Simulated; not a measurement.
# Sr: single points about a listed cell

A set of self-consistent runs on Sr under random distortions, further strains and shifts, distortions that keep the symmetry, other functionals, to map its energy surface near the listed cell.

The COD cell was measured well above room temperature, so it is larger than a cold one.

Method: DFT PBE, scalar-relativistic, plane waves, PAW.

1 further run of the same task is left out (set aside as unsound or not needed).

## 1. The structure to begin with

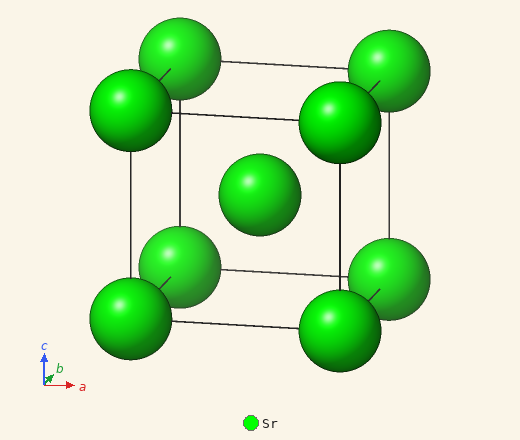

The starting structure, seen slightly off an axis (strontium green). Atoms on the faces are drawn again on the opposite ones. The cell drawn here is the conventional one.

As a file:

```cif
data_structure
_symmetry_space_group_name_H-M 'P 1'
_symmetry_Int_Tables_number 1
_cell_length_a 4.2002
_cell_length_b 4.2002
_cell_length_c 4.2002
_cell_angle_alpha 109.471
_cell_angle_beta 109.471
_cell_angle_gamma 109.471
_cell_volume 57.04
loop_
_atom_site_label
_atom_site_type_symbol
_atom_site_fract_x
_atom_site_fract_y
_atom_site_fract_z
_atom_site_occupancy
Sr1 Sr 0.00000 0.00000 0.00000 1
```

The structure comes from the Crystallography Open Database.

## 2. A change within the space group

The change: strain xx, yy, zz, yz, xz, xy = +4.1, +4.1, +4.1, +0.0, +0.0, +0.0 %.

input.yaml

```yaml
crystal:
  lattice:
    - [-2.5253465, 2.5253465, 2.5253465]
    - [2.5253465, -2.5253465, 2.5253465]
    - [2.5253465, 2.5253465, -2.5253465]
  atoms:
    - { symbol: Sr, position: [0.0, 0.0, 0.0] }
basis:
  ecutwfc: 420
kpoints:
  mp_grid: { grid: [12, 12, 12] }
hamiltonian:
  xc: pbe
scf:
  occupations: { method: gaussian, width: 0.1 }
output:
  forces: true
  stress: true
  eigenvalues: true
```

The run is started by

```console
$ dft run input.yaml --threads 1 --pin off --max-ram 1331MiB --backend cpu --events-out ev --progress --plain --runs-dir out
```

What it wrote, shortened:

```text
Warning: RAYON_NUM_THREADS=1 ignored (pool sized by the plan → 1); use --threads N
[...]
Pseudopotentials: kind: paw
Pseudopotential: Sr, paw, valence charge 10, recommended cutoff 420 eV (normal), Sr.paw
Functional definition: PBE
[...]
Crystal: 1 atoms, lattice volume = 64.420 Å³
Basis set: ecut = 420 eV, 1253 PW (Γ), exchange–correlation on 60×60×60 points (8 copies of the dense FFT grid, shifted against one another)
Bands: 9, of which v1, the nominal top of the filled ones, is band 5 counted from 1 (4 counted from 0)
Symmetry: 48 space group operations
Space group: Im-3m (ITA 229), of the structure as read, at distance tolerance 4.0e-5 Å
k-points: 72 of 1728
[...]
SCF iter   1: F=—  HF=-3544.159793 eV  |F-HF|=—  |Δ(HF+E_count)|=         —  Δρ=6.15e-4  dr2=8.87e-5  ethr=1.77e-3  ⟨swp⟩=7.0  Hψ=5730  notcnv=0
[...]
SCF iter   6: F=-3544.160530 eV  HF=-3544.160530 eV  |F-HF|=1.73e-10  |Δ(HF+E_count)|=   1.19e-8  Δρ=1.17e-6  dr2=5.03e-10  ethr=1.08e-10  ⟨swp⟩=3.9  Hψ=3062  notcnv=0
[...]
SCF converged after 6 iterations
Free energy (F): -3544.160530 eV
[...]
E sigma→0 (E₀):  -3544.155848 eV
Entropy (-TS):   -0.009364 eV (-9.364 meV/atom)
Fermi energy:    4.086581 eV
[...]
--- Forces (eV/Å), atoms counted from 1 ---
  atom   1  Sr    -0.00000000    -0.00000000     0.00000000
[...]
--- Stress (GPa, compression-positive) ---
       -1.486070       0.000000      -0.000000
        0.000000      -1.486070       0.000000
        0.000000      -0.000000      -1.486070
  P = ⅓ Tr σ = -1.4861 GPa (-14.861 kbar)
--- Band table (eV; the first three rows and the last of 72) ---
  k-point 0: bands = ["-32.8601", "-14.7651", "-14.7651", "-14.7651", "0.6587", "6.2385", "6.2385", "6.2385", "7.3883"]
[...]
```

Run time: 1.8 s. Hardware: 1 thread of an Arm CPU, shared host; peak memory 0.31 GiB.

## 3. Changing settings: ecutwfc 29.4 Ry, xc_grid 1, occupations.method fermi_dirac, occupations.width 0.2

input.yaml, as its differences from that of step 2:

```diff
@@ -8,3 +8,4 @@
 basis:
-  ecutwfc: 420
+  ecutwfc: "29.4 Ry"
+  xc_grid: 1
 kpoints:
@@ -14,6 +15,6 @@
 scf:
-  occupations: { method: gaussian, width: 0.1 }
+  occupations: { method: fermi_dirac, width: 0.2 }
 output:
   forces: true
+  eigenvalues: true
   stress: true
-  eigenvalues: true
```

The run is started by

```console
$ dft run input.yaml --threads 1 --pin off --max-ram 1331MiB --backend cpu --events-out ev --progress --plain --runs-dir out
```

What it wrote, shortened:

```text
Warning: basis.ecutwfc = 400.00737781602356 eV is below the records' recommended 420 eV, and the density's cutoff is lower with it unless basis.ecutrho_ratio is high enough to keep the records' density cutoff: compare with a run at a higher cutoff
Warning: RAYON_NUM_THREADS=1 ignored (pool sized by the plan → 1); use --threads N
band count auto-derived: 10 (N_el = 10.0; filled up to band 5; 9 by the electrons, moments and atoms)
[...]
[... 3 set-up lines as earlier in the session ...]
[...]
Crystal: 1 atoms, lattice volume = 64.420 Å³
Basis set: ecut = 400.00737781602356 eV, 1157 PW (Γ)
Bands: 10, of which v1, the nominal top of the filled ones, is band 5 counted from 1 (4 counted from 0)
[... 2 set-up lines as earlier in the session ...]
k-points: 72 of 1728
[...]
SCF iter   1: F=—  HF=-3544.255251 eV  |F-HF|=—  |Δ(HF+E_count)|=         —  Δρ=6.08e-4  dr2=1.12e-4  ethr=1.77e-3  ⟨swp⟩=7.4  Hψ=6066  notcnv=0
[...]
SCF iter   6: F=-3544.255869 eV  HF=-3544.255869 eV  |F-HF|=2.89e-10  |Δ(HF+E_count)|=   7.38e-9  Δρ=1.81e-6  dr2=1.29e-9  ethr=1.00e-10  ⟨swp⟩=2.9  Hψ=3380  notcnv=0
[...]
SCF converged after 6 iterations
Free energy (F): -3544.255869 eV
[...]
E sigma→0 (E₀):  -3544.162610 eV
Entropy (-TS):   -0.186518 eV (-186.518 meV/atom)
Fermi energy:    3.972243 eV
[...]
--- Forces (eV/Å), atoms counted from 1 ---
  atom   1  Sr     0.00000000    -0.00000000    -0.00000000
[...]
--- Stress (GPa, compression-positive) ---
       -1.438289       0.000000       0.000000
        0.000000      -1.438289      -0.000000
        0.000000      -0.000000      -1.438289
  P = ⅓ Tr σ = -1.4383 GPa (-14.383 kbar)
--- Band table (eV; the first three rows and the last of 72) ---
  k-point 0: bands = ["-32.8500", "-14.7563", "-14.7563", "-14.7563", "0.6601", "6.2432", "6.2432", "6.2432", "7.3927", "7.3927"]
[...]
```

Wall time 1.9 s (1 thread of an Arm CPU, shared host); peak memory 0.29 GiB.

| run | ending | energy change | pressure (GPa) | gap (eV) | force (eV/Å) | cycles | time |
| --- | --- | --- | --- | --- | --- | --- | --- |
| step 2 | converged | 0 | -1.5 | 0.00 | 0.00 | 6 | 1.8 s |
| variant | converged | -6.8 meV/atom (σ→0) | -1.4 | 0.00 | 0.00 | 6 | 1.9 s |

Changing the cutoff, numerical grids and smearing moves the energy by -6.8 meV/atom (σ→0 values). More than one kind of setting changed, and this run alone doesn't tell their shares apart. The log warns that the cutoff is under what these potentials recommend, so the shift holds truncation error. The variant is not converged in its settings.

## 4. Another functional, on a distorted cell: LDA

Against the listed cell: strain xx, yy, zz, yz, xz, xy = -1.7, -1.7, -1.7, +0.0, +0.0, +0.0 %.

input.yaml

```yaml
crystal:
  lattice:
    - [-2.38292625, 2.38292625, 2.38292625]
    - [2.38292625, -2.38292625, 2.38292625]
    - [2.38292625, 2.38292625, -2.38292625]
  atoms:
    - { symbol: Sr, position: [0.0, 0.0, 0.0] }
basis:
  ecutwfc: 420
kpoints:
  mp_grid: { grid: [12, 12, 12] }
hamiltonian:
  xc: lda
scf:
  occupations: { method: gaussian, width: 0.1 }
output:
  forces: true
  stress: true
  eigenvalues: true
```

The run is started by

```console
$ dft run input.yaml --threads 1 --pin off --max-ram 1331MiB --backend cpu --events-out ev --progress --plain --runs-dir out
```

What it wrote, shortened:

```text
Warning: RAYON_NUM_THREADS=1 ignored (pool sized by the plan → 1); use --threads N
[...]
[... 2 set-up lines as earlier in the session ...]
Functional definition: SPW92
[...]
Crystal: 1 atoms, lattice volume = 54.124 Å³
Basis set: ecut = 420 eV, 1055 PW (Γ)
Bands: 9, of which v1, the nominal top of the filled ones, is band 5 counted from 1 (4 counted from 0)
[... 1 set-up line as earlier in the session ...]
Space group: Im-3m (ITA 229), of the structure as read, at distance tolerance 3.8e-5 Å
k-points: 72 of 1728
[...]
SCF iter   1: F=—  HF=-3444.288613 eV  |F-HF|=—  |Δ(HF+E_count)|=         —  Δρ=3.34e-3  dr2=2.02e-3  ethr=1.77e-3  ⟨swp⟩=6.5  Hψ=5594  notcnv=0
[...]
SCF iter   6: F=-3444.288974 eV  HF=-3444.288974 eV  |F-HF|=6.30e-9  |Δ(HF+E_count)|=   3.45e-7  Δρ=5.26e-6  dr2=1.77e-8  ethr=1.00e-9  ⟨swp⟩=4.6  Hψ=3846  notcnv=0
[...]
SCF converged after 6 iterations
Free energy (F): -3444.288974 eV
[...]
E sigma→0 (E₀):  -3444.286169 eV
Entropy (-TS):   -0.005608 eV (-5.608 meV/atom)
Fermi energy:    4.982150 eV
[...]
--- Forces (eV/Å), atoms counted from 1 ---
  atom   1  Sr    -0.00000000    -0.00000000     0.00000000
[...]
--- Stress (GPa, compression-positive) ---
       -1.442219      -0.000000      -0.000000
       -0.000000      -1.442219      -0.000000
        0.000000       0.000000      -1.442219
  P = ⅓ Tr σ = -1.4422 GPa (-14.422 kbar)
--- Band table (eV; the first three rows and the last of 72) ---
  k-point 0: bands = ["-31.5248", "-13.4266", "-13.4266", "-13.4266", "1.2844", "7.2644", "7.2644", "7.2644", "8.6345"]
[...]
```

It took 1.6 s on 1 thread of an Arm CPU, shared host; peak memory 0.29 GiB.

## 5. A further run, with the input changed

input.yaml, as its differences from that of step 4:

```diff
@@ -15,5 +15,6 @@
   occupations: { method: gaussian, width: 0.1 }
+  convergence: { dr2_threshold: 0.0001 }
 output:
   forces: true
+  eigenvalues: true
   stress: true
-  eigenvalues: true
```

The run is started by

```console
$ dft run input.yaml --threads 1 --pin off --max-ram 1331MiB --backend cpu --events-out ev --progress --plain --runs-dir out
```

What it wrote, shortened:

```text
Warning: scf.convergence.dr2_threshold = 1e-4 eV is looser than this run's default, which is 1e-7 eV or tighter. The error in the forces grows as the threshold's square root, so leave the key out unless less accurate forces are enough
Warning: output.stress: scf.convergence.dr2_threshold = 1e-4 eV is looser than the 1e-10 eV advised for a printed stress (1e-10 eV for each atom of the cell: 1). What an SCF threshold leaves in a stress goes as its square root, and in the free energy as the threshold itself, and one [...]
Warning: RAYON_NUM_THREADS=1 ignored (pool sized by the plan → 1); use --threads N
[...]
[... 3 set-up lines as earlier in the session ...]
[...]
Crystal: 1 atoms, lattice volume = 54.124 Å³
Basis set: ecut = 420 eV, 1055 PW (Γ)
Bands: 9, of which v1, the nominal top of the filled ones, is band 5 counted from 1 (4 counted from 0)
[... 2 set-up lines as earlier in the session ...]
k-points: 72 of 1728
[...]
SCF iter   1: F=—  HF=-3444.288613 eV  |F-HF|=—  |Δ(HF+E_count)|=         —  Δρ=3.34e-3  dr2=2.02e-3  ethr=1.77e-3  ⟨swp⟩=6.5  Hψ=5594  notcnv=0
[...]
SCF iter   6: F=-3444.288974 eV  HF=-3444.288974 eV  |F-HF|=6.26e-9  |Δ(HF+E_count)|=   3.45e-7  Δρ=5.24e-6  dr2=1.77e-8  ethr=8.79e-9  ⟨swp⟩=2.4  Hψ=3105  notcnv=0
[...]
SCF converged after 6 iterations
Free energy (F): -3444.288974 eV
[...]
E sigma→0 (E₀):  -3444.286169 eV
Entropy (-TS):   -0.005608 eV (-5.608 meV/atom)
Fermi energy:    4.982150 eV
[...]
--- Forces (eV/Å), atoms counted from 1 ---
  atom   1  Sr     0.00000000    -0.00000000    -0.00000000
[...]
--- Stress (GPa, compression-positive) ---
       -1.442221      -0.000000      -0.000000
       -0.000000      -1.442221      -0.000000
        0.000000       0.000000      -1.442221
  P = ⅓ Tr σ = -1.4422 GPa (-14.422 kbar)
--- Band table (eV; the first three rows and the last of 72) ---
  k-point 0: bands = ["-31.5248", "-13.4266", "-13.4266", "-13.4266", "1.2844", "7.2644", "7.2644", "7.2644", "8.6345"]
[...]
```

Run time: 1.6 s. Hardware: 1 thread of an Arm CPU, shared host; peak memory 0.28 GiB.

## 6. Checking the result

The program finished normally, with warnings (force scf threshold loose, stress scf threshold loose). Its log warns: «scf.convergence.dr2_threshold = 1e-4 eV is looser than this run's default, which is 1e-7 eV or tighter. The error in the forces grows as the threshold's square root ...»

The threshold asked is loose, but the program put off the close and ended at dr2 = 1.8e-8, so little accuracy was lost here.

To undo it: delete scf.convergence.dr2_threshold (the default then holds).

| run | ending | energy change | pressure (GPa) | gap (eV) | force (eV/Å) | cycles | time |
| --- | --- | --- | --- | --- | --- | --- | --- |
| step 4 | converged | 0 | -1.4 | 0.00 | 0.00 | 6 | 1.6 s |
| altered | converged | 0.0 meV/atom | -1.4 | 0.00 | 0.00 | 6 | 1.6 s |

Energy and cycle count are those of the reference, so the change (convergence setting) left the result and the number of cycles as they were.

## 7. A distortion that keeps the symmetry

Against the listed cell: strain xx, yy, zz, yz, xz, xy = +4.6, +4.6, +4.6, +0.0, +0.0, +0.0 %.

input.yaml

```yaml
crystal:
  lattice:
    - [-2.537229, 2.537229, 2.537229]
    - [2.537229, -2.537229, 2.537229]
    - [2.537229, 2.537229, -2.537229]
  atoms:
    - { symbol: Sr, position: [0.0, 0.0, 0.0] }
basis:
  ecutwfc: 420
kpoints:
  mp_grid: { grid: [12, 12, 12] }
hamiltonian:
  xc: pbe
scf:
  occupations: { method: gaussian, width: 0.1 }
output:
  forces: true
  stress: true
  eigenvalues: true
```

The run is started by

```console
$ dft run input.yaml --threads 1 --pin off --max-ram 1331MiB --backend cpu --events-out ev --progress --plain --runs-dir out
```

What it wrote, shortened:

```text
Warning: RAYON_NUM_THREADS=1 ignored (pool sized by the plan → 1); use --threads N
[...]
[... 3 set-up lines as earlier in the session ...]
[...]
Crystal: 1 atoms, lattice volume = 65.334 Å³
Basis set: ecut = 420 eV, 1253 PW (Γ), exchange–correlation on 60×60×60 points (8 copies of the dense FFT grid, shifted against one another)
Bands: 9, of which v1, the nominal top of the filled ones, is band 5 counted from 1 (4 counted from 0)
[... 2 set-up lines as earlier in the session ...]
k-points: 72 of 1728
[...]
SCF iter   1: F=—  HF=-3544.151104 eV  |F-HF|=—  |Δ(HF+E_count)|=         —  Δρ=6.39e-4  dr2=1.12e-4  ethr=1.77e-3  ⟨swp⟩=7.1  Hψ=5745  notcnv=0
[...]
SCF iter   6: F=-3544.151830 eV  HF=-3544.151830 eV  |F-HF|=2.75e-10  |Δ(HF+E_count)|=   1.91e-8  Δρ=1.50e-6  dr2=7.53e-10  ethr=1.47e-10  ⟨swp⟩=3.8  Hψ=3111  notcnv=0
[...]
SCF converged after 6 iterations
Free energy (F): -3544.151830 eV
[...]
E sigma→0 (E₀):  -3544.147107 eV
Entropy (-TS):   -0.009446 eV (-9.446 meV/atom)
Fermi energy:    4.001970 eV
[...]
--- Forces (eV/Å), atoms counted from 1 ---
  atom   1  Sr    -0.00000000    -0.00000000    -0.00000000
[...]
--- Stress (GPa, compression-positive) ---
       -1.564291      -0.000000       0.000000
        0.000000      -1.564291       0.000000
       -0.000000      -0.000000      -1.564291
  P = ⅓ Tr σ = -1.5643 GPa (-15.643 kbar)
--- Band table (eV; the first three rows and the last of 72) ---
  k-point 0: bands = ["-32.9743", "-14.8800", "-14.8800", "-14.8800", "0.5970", "6.1367", "6.1367", "6.1367", "7.2722"]
[...]
```

It took 1.8 s on 1 thread of an Arm CPU, shared host; peak memory 0.31 GiB.

(Continued in part 2 of 2.)
